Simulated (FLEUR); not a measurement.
# Magnetic state of MnS (Browneite) from several starts, part 2 of 3

Wanted: the moments of MnS (Browneite) and the energy of each order that was tried.

FLEUR MaX-R8.1; PBE with U = 4 eV on Mn d; all-electron FLAPW, Dirac cores, scalar-relativistic bands.

So far, largest spin moment in the muffin-tin sphere (μB): step 2 (run 1 (ferro +)) 4.73.

**3. Order 2, typed as antiferro q=(0,1/2,1/2) +-**

Another pattern of signs weighs the neighbour shells otherwise.

This order needs a doubled cell of 4 atoms. The mesh is halved along the doubled vector, so that both cells sample the same points. The k list default-1 (kpts.xml, not shown) is a Γ-centred 8×4×8 mesh.

Contents of inp.xml:

```
<?xml version="1.0" encoding="UTF-8" standalone="no"?>
<fleurInput fleurInputVersion="0.39">
   <comment>
      MnS
   </comment>
   <calculationSetup>
      <cutoffs Kmax="4.26" Gmax="12.8" GmaxXC="12.8" numbands="0"/>
      <scfLoop itmax="120" minDistance="0.0001" maxIterBroyd="15" imix="Anderson" alpha="0.05" precondParam="0.0" spinf="2.0" sdNocoIR="T"/>
      <coreElectrons ctail="T" frcor="F" kcrel="0" coretail_lmax="0"/>
      <xcFunctional name="pbe" relativisticCorrections="F"/>
      <magnetism jspins="2"/>
      <soc l_soc="F" theta="0.0" phi="0.0" spav="F"/>
      <expertModes spex="0" secvar="F"/>
      <geometryOptimization l_f="F" forcealpha="1.0" forcemix="BFGS" epsdisp="0.00001" epsforce="0.00001"/>
      <ldaU l_linMix="F" mixParam="0.05" spinf="1.0"/>
   </calculationSetup>
   <cell>
      <bzIntegration valenceElectrons="42.0" mode="hist" fermiSmearingEnergy="0.00183747">
         <kPointListSelection listName="default-1"/>
         <xi:include xmlns:xi="http://www.w3.org/2001/XInclude" href="kpts.xml"> </xi:include>
      </bzIntegration>
      <xi:include xmlns:xi="http://www.w3.org/2001/XInclude" href="sym.xml"> </xi:include>
      <bulkLattice scale="1.0">
         <bravaisMatrix>
            <row-1>    0.0000000000000000     5.2912331488799991     5.2912331488799991</row-1>
            <row-2>   10.5824662977599981     0.0000000000000000    10.5824662977599981</row-2>
            <row-3>   10.5824662977599981     5.2912331488799991     5.2912331488799991</row-3>
         </bravaisMatrix>
      </bulkLattice>
   </cell>
   <atomSpecies>
      <species name="Manganese 4.500" element="Mn" atomicNumber="25">
         <mtSphere radius="2.7" gridPoints="893" logIncrement="0.014"/>
         <atomicCutoffs lmax="10" lnonsphr="8"/>
         <electronConfig flipSpins="F">
            <coreConfig>(1s1/2) (2s1/2) (2p1/2) (2p3/2)</coreConfig>
            <valenceConfig>(3s1/2) (3p1/2) (3p3/2) (4s1/2) (3d3/2) (3d5/2)</valenceConfig>
            <stateOccupation state="(3d3/2)" spinUp="1.75" spinDown="0.25"/>
            <stateOccupation state="(3d5/2)" spinUp="3.0" spinDown="0.0"/>
         </electronConfig>
         <energyParameters s="4" p="4" d="3" f="4"/>
         <ldaU l="2" U="4.0" J="0.0" l_amf="F"/>
         <lo type="SCLO" l="0" n="3" eDeriv="0"/>
         <lo type="SCLO" l="1" n="3" eDeriv="0"/>
      </species>
      <species name="Manganese -4.500" element="Mn" atomicNumber="25">
         <mtSphere radius="2.7" gridPoints="893" logIncrement="0.014"/>
         <atomicCutoffs lmax="10" lnonsphr="8"/>
         <electronConfig flipSpins="F">
            <coreConfig>(1s1/2) (2s1/2) (2p1/2) (2p3/2)</coreConfig>
            <valenceConfig>(3s1/2) (3p1/2) (3p3/2) (4s1/2) (3d3/2) (3d5/2)</valenceConfig>
            <stateOccupation state="(3d3/2)" spinUp="0.25" spinDown="1.75"/>
            <stateOccupation state="(3d5/2)" spinUp="0.0" spinDown="3.0"/>
         </electronConfig>
         <energyParameters s="4" p="4" d="3" f="4"/>
         <ldaU l="2" U="4.0" J="0.0" l_amf="F"/>
         <lo type="SCLO" l="0" n="3" eDeriv="0"/>
         <lo type="SCLO" l="1" n="3" eDeriv="0"/>
      </species>
      <species name="Sulfur (S)" element="S" atomicNumber="16">
         <mtSphere radius="1.76" gridPoints="583" logIncrement="0.02"/>
         <atomicCutoffs lmax="6" lnonsphr="4"/>
         <electronConfig flipSpins="F">
            <coreConfig>(1s1/2) (2s1/2) (2p1/2) (2p3/2)</coreConfig>
            <valenceConfig>(3s1/2) (3p1/2) (3p3/2)</valenceConfig>
            <stateOccupation state="(3p1/2)" spinUp="0.666667" spinDown="0.666667"/>
            <stateOccupation state="(3p3/2)" spinUp="1.333333" spinDown="1.333333"/>
         </electronConfig>
         <energyParameters s="3" p="3" d="3" f="4"/>
      </species>
   </atomSpecies>
   <atomGroups>
      <atomGroup species="Manganese 4.500">
         <relPos label="                   1">.0000000000 .0000000000 .0000000000</relPos>
         <force calculate="T" relaxXYZ="TTT"/>
      </atomGroup>
      <atomGroup species="Manganese -4.500">
         <relPos label="                   2">.0000000000 1.000/2.000 .0000000000</relPos>
         <force calculate="T" relaxXYZ="TTT"/>
      </atomGroup>
      <atomGroup species="Sulfur (S)">
         <relPos label="                   3">1.000/4.000 .0000000000 1.000/4.000</relPos>
         <relPos label="                   4">1.000/4.000 1.000/2.000 1.000/4.000</relPos>
         <force calculate="T" relaxXYZ="TTT"/>
      </atomGroup>
   </atomGroups>
   <output dos="F" band="F" slice="F">
      <bandDOS minEnergy="-.5*Htr" maxEnergy="0.5*Htr" sigma="0.015" storeEVData="T"/>
      <plotting iplot="0" polar="F">
         <plot TwoD="T" vec1="  1.0  0.0  0.0" vec2="  0.0  1.0  0.0" vec3="  0.0  0.0  1.0" zero="  0.0  0.0  0.0" file="plot"/>
      </plotting>
      <moessbauerParams electricFieldGradient="F" isomerShift="F" coreHyperfine="F" valenceHyperfine="F"/>
   </output>
</fleurInput>
```

Contents of crystal.txt:

```
MnS
&input film=F cartesian=F /
0.00000000000  2.80000000000  2.80000000000
5.60000000000  0.00000000000  5.60000000000
5.60000000000  2.80000000000  2.80000000000
1.8897261246
1.0 1.0 1.0

4
25 0.00000000000  0.00000000000  0.00000000000 : 4.500
25 0.00000000000  0.50000000000  0.00000000000 : -4.500
16 0.25000000000  0.00000000000  0.25000000000
16 0.25000000000  0.50000000000  0.25000000000

&kpt div1=8 div2=4 div3=8 gamma=T /
```

Run with:

```bash
$ OMP_NUM_THREADS=1 inpgen -f crystal.txt > inpgen.log  # inp.xml is then edited as shown
$ OMP_NUM_THREADS=1 mpirun -n 4 fleur_MPI > fleur.log
```

Log:

```text
[banner, memory and clock lines left out]
Welcome to FLEUR        (www.flapw.de)
      MaX-Release 8.1          (www.max-centre.eu)

 ========== k-point set info ==========
 Selected k-point list: default-1
 k-point list type: mesh
 0 x 0 x 0
 Number of k points: 80

 ------------Calculation Setup---------------------------
 Number of PE/node        :            4
 Number of OMP-threads    :            1
 k-points in parallel     :            4
 pe's per k-point         :            1
 No of k-point loops      :           20
 Eigenvalue solver        :       lapack
 Number of basis functions:          816
 Approximate size of matrices (H+S) per k-point:         0.020 GB
 no density matrix found ... skipping LDA+U
 Reset of history
 Iteration:     1   Distance:       8.95062683 me/bohr^3
 Iteration:     2   Distance:       8.70297058 me/bohr^3
 Iteration:     3   Distance:       8.01644509 me/bohr^3
 Iteration:     4   Distance:       4.23064947 me/bohr^3
 Iteration:     5   Distance:       2.50903200 me/bohr^3
 Iteration:     6   Distance:       1.82542105 me/bohr^3
 Iteration:     7   Distance:       0.40671871 me/bohr^3
 Iteration:     8   Distance:       0.33023371 me/bohr^3
 Iteration:     9   Distance:       0.06263665 me/bohr^3
 Iteration:    10   Distance:       0.05814546 me/bohr^3
 Iteration:    11   Distance:       0.01005921 me/bohr^3
 Iteration:    12   Distance:       0.00587559 me/bohr^3
 Iteration:    13   Distance:       0.00137127 me/bohr^3
 Iteration:    14   Distance:       0.00122687 me/bohr^3
 Iteration:    15   Distance:       0.00019184 me/bohr^3
 Iteration:    16   Distance:       0.00008551 me/bohr^3

 ********************************************************************
 Run finished successfully
 Stop message:
   all done
 ********************************************************************

--- out.xml (last complete iteration) ---
<iteration numberForCurrentRun="   16" overallNumber="   16">
         [... left out ...]
         <bandgap value="2.7747525612" units="eV"/>
         <sumValenceSingleParticleEnergies value="-30.4474796195" units="Htr"/>
         <FermiEnergy value="0.1370148904" units="Htr"/>
         <valenceDensity>
            <mtCharges spin="1">
               <mtCharge atomType="1" total="9.4287510" s="1.2462135" p="3.2919751" d="4.8491986" f="0.0292747"/>
               <mtCharge atomType="2" total="4.8143932" s="1.1988333" p="3.2272549" d="0.3418456" f="0.0326122"/>
               <mtCharge atomType="3" total="1.5484586" s="0.5501658" p="0.9887737" d="0.0087920" f="0.0005988"/>
            </mtCharges>
            <mtCharges spin="2">
               <mtCharge atomType="1" total="4.8143930" s="1.1988333" p="3.2272549" d="0.3418454" f="0.0326122"/>
               <mtCharge atomType="2" total="9.4287512" s="1.2462136" p="3.2919752" d="4.8491987" f="0.0292747"/>
               <mtCharge atomType="3" total="1.5484586" s="0.5501658" p="0.9887737" d="0.0087920" f="0.0005988"/>
            </mtCharges>
            <spinDependentCharge spin="1" total="21.0000000" interstitial="3.6599386" mtSpheres="17.3400614"/>
            <spinDependentCharge spin="2" total="21.0000000" interstitial="3.6599386" mtSpheres="17.3400614"/>
            <totalCharge value="42.0000000000"/>
         </valenceDensity>
         [... left out ...]
         <magneticMomentsInMTSpheres units="muBohr">
            <globalMagMoment atomType="1" vec="0.00000   0.00000   4.61436"/>
            <localMagMoment atomType="1" vec="0.00000   0.00000   4.61436"/>
            <globalMagMoment atomType="2" vec="0.00000   0.00000  -4.61436"/>
            <localMagMoment atomType="2" vec="0.00000   0.00000  -4.61436"/>
            <globalMagMoment atomType="3" vec="0.00000   0.00000   0.00000"/>
            <localMagMoment atomType="3" vec="0.00000   0.00000   0.00000"/>
         </magneticMomentsInMTSpheres>
         [... left out ...]
         <totalEnergy value="    -3115.7143774629" units="Htr">
            <sumOfEigenvalues value="    -1799.4362189471">
               <coreElectrons value="-1768.9887393276"/>
               <valenceElectrons value="-30.4474796195"/>
            </sumOfEigenvalues>
            <densityCoulombPotentialIntegral value="-4745.2698913770"/>
            <densityEffectivePotentialIntegral value="-4947.5880749298"/>
            <chargeDenXCDenIntegral value="-156.1241447021"/>
            <FockExchangeEnergyValence value="0.0000000000"/>
            <FockExchangeEnergyCore value="0.0000000000"/>
         [... left out ...]
            <dftUCorrection value="-0.6956404717"/>
            <tkbTimesEntropy value="0.0000000000"/>
            <freeEnergy value="-3115.7143774629"/>
            <extrapolationTo0K value="-3115.7143774629"/>
         </totalEnergy>
         [... left out ...]
         <ldaUDensityMatrixConvergence>
            <distance spin="1" distance="0.000003"/>
            <distance spin="2" distance="0.000003"/>
         </ldaUDensityMatrixConvergence>
         <densityConvergence units="me/bohr^3">
            <chargeDensity spin="1" distance="0.0000482935"/>
            <chargeDensity spin="2" distance="0.0000506914"/>
            <overallChargeDensity distance="0.0000855129"/>
            <spinDensity distance="0.0000499129"/>
         </densityConvergence>
      </iteration>
```

Elapsed: 5.2 min, on 4 MPI ranks of Intel Xeon Platinum 8488C (Sapphire Rapids), shared host; peak memory 0.67 GiB.

Spin moment in the muffin-tin sphere by atom:

```csv
atom,spin moment in the muffin-tin sphere (μB)
Mn1,4.61
Mn2,-4.61
S3,0.00
S4,0.00
```

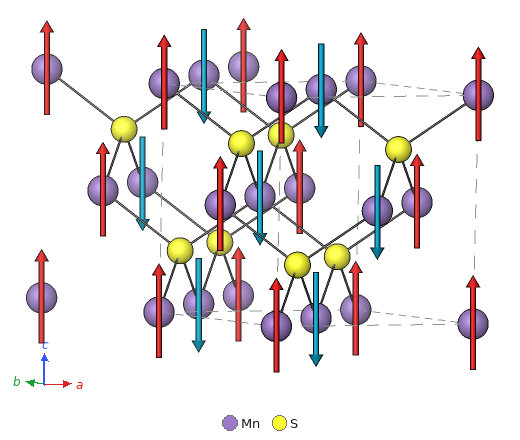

Spin moment in the muffin-tin sphere as arrows, the longest 4.61 μB. Up and down stand for the sign. Arrows give size and sign along the axis of quantisation, drawn up and down the page. The two directions have two colours. Bonds to atoms that aren't drawn are left out. 1×2×1 conventional cells are drawn. Some periodic images of atoms are drawn too.

This step gave:

| Quantity | Value |
| --- | --- |
| free energy | -84782.9074 eV |
| program's band gap on this mesh (in a metal only a level spacing) | 2.775 eV |
| magnetization | 0 μB |
| final state | antiferromagnetic |

It lies 97.3 meV a seeded atom under the first start, and its largest moment is 4.61 μB against 4.73 μB.

**4. Run 3 (antiferro q=(0,0,1/2) +-)**

An opposed order shows whether neighbours prefer unlike signs.

This order needs a doubled cell of 4 atoms. The mesh is halved along the doubled vector, so that both cells sample the same points. The k list default-1 (kpts.xml, not shown) is a Γ-centred 8×8×4 mesh.

inp.xml, as its differences from that of step 3:

```diff
@@ -25,4 +25,4 @@
             <row-1>    0.0000000000000000     5.2912331488799991     5.2912331488799991</row-1>
-            <row-2>   10.5824662977599981     0.0000000000000000    10.5824662977599981</row-2>
-            <row-3>   10.5824662977599981     5.2912331488799991     5.2912331488799991</row-3>
+            <row-2>    5.2912331488799991     0.0000000000000000     5.2912331488799991</row-2>
+            <row-3>   10.5824662977599981    10.5824662977599981     0.0000000000000000</row-3>
          </bravaisMatrix>
@@ -77,3 +77,3 @@
       <atomGroup species="Manganese -4.500">
-         <relPos label="                   2">.0000000000 1.000/2.000 .0000000000</relPos>
+         <relPos label="                   2">.0000000000 .0000000000 1.000/2.000</relPos>
          <force calculate="T" relaxXYZ="TTT"/>
@@ -81,4 +81,7 @@
       <atomGroup species="Sulfur (S)">
-         <relPos label="                   3">1.000/4.000 .0000000000 1.000/4.000</relPos>
-         <relPos label="                   4">1.000/4.000 1.000/2.000 1.000/4.000</relPos>
+         <relPos label="                   3">1.000/4.000 1.000/4.000 1.000/8.000</relPos>
+         <force calculate="T" relaxXYZ="TTT"/>
+      </atomGroup>
+      <atomGroup species="Sulfur (S)">
+         <relPos label="                   4">1.000/4.000 1.000/4.000 -3.000/8.000</relPos>
          <force calculate="T" relaxXYZ="TTT"/>
```

Contents of crystal.txt:

```
MnS
&input film=F cartesian=F /
0.00000000000  2.80000000000  2.80000000000
2.80000000000  0.00000000000  2.80000000000
5.60000000000  5.60000000000  0.00000000000
1.8897261246
1.0 1.0 1.0

4
25 0.00000000000  0.00000000000  0.00000000000 : 4.500
25 0.00000000000  0.00000000000  0.50000000000 : -4.500
16 0.25000000000  0.25000000000  0.12500000000
16 0.25000000000  0.25000000000  0.62500000000

&kpt div1=8 div2=8 div3=4 gamma=T /
```

Log:

```text
[banner, memory and clock lines left out]
Welcome to FLEUR        (www.flapw.de)
      MaX-Release 8.1          (www.max-centre.eu)

 ========== k-point set info ==========
 Selected k-point list: default-1
 k-point list type: mesh
 0 x 0 x 0
 Number of k points: 80

 [... set-up left out ...]
 no density matrix found ... skipping LDA+U
 Reset of history
 Iteration:     1   Distance:       8.98703632 me/bohr^3
 Iteration:     2   Distance:       8.71520381 me/bohr^3
 Iteration:     3   Distance:       8.02681244 me/bohr^3
 Iteration:     4   Distance:       4.20551874 me/bohr^3
[...]
[... left out ...]
            <freeEnergy value="-3115.7127796371"/>
            <extrapolationTo0K value="-3115.7127796371"/>
         </totalEnergy>
         [... left out ...]
         <ldaUDensityMatrixConvergence>
            <distance spin="1" distance="0.000002"/>
            <distance spin="2" distance="0.000003"/>
         </ldaUDensityMatrixConvergence>
         <densityConvergence units="me/bohr^3">
            <chargeDensity spin="1" distance="0.0000418739"/>
            <chargeDensity spin="2" distance="0.0000449288"/>
            <overallChargeDensity distance="0.0000501056"/>
            <spinDensity distance="0.0000709470"/>
         </densityConvergence>
      </iteration>
```

The job ended after 5.7 min (4 MPI ranks; peak memory 0.75 GiB).

Spin moment in the muffin-tin sphere by atom:

```csv
atom,spin moment in the muffin-tin sphere (μB)
Mn1,4.64
Mn2,-4.64
S3,0.02
S4,-0.02
```

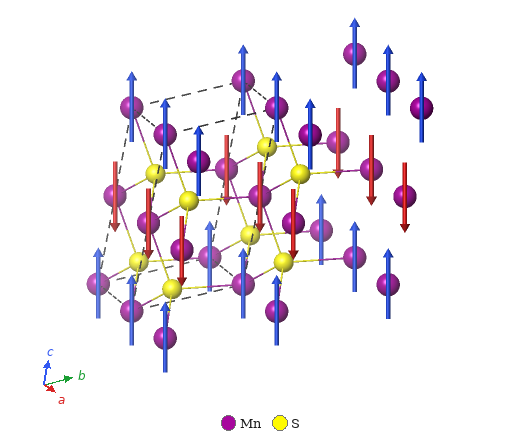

Spin moment in the muffin-tin sphere as arrows, the longest 4.64 μB. Up and down stand for the sign. Arrows give size and sign along the axis of quantisation, drawn up and down the page. The two directions have two colours. Bonds to atoms that aren't drawn are left out. 2×2×1 cells are drawn. Some periodic images of atoms are drawn too.

Read from the output:

```yaml
free_energy: -84782.8639 eV
program_s_band_gap_on_this_mesh_in_a_metal_only_a_level_spacing: 2.317 eV
magnetization: 0 μB
final_state: antiferromagnetic
```

It lies 75.6 meV a seeded atom under the first start, and its largest moment is 4.64 μB against 4.73 μB.

[end of part 2 of 3]

[Logs and program files are shortened in this print: banners, set-up blocks, solver, clock and traceback lines can be left out without a mark of their own.]

[Logs are printed without paths, hosts, clocks, repeated set-up lines and the standing remarks that a program may print on its own settings, such as how far it seeks lower states.]

[Hosts, paths, dates, database ids (printed as entryN), source tags and the programs' standing remarks are cut or masked in the printed files.]

[Where a cell is said to come from a database of computed structures, the database is the Materials Project.]
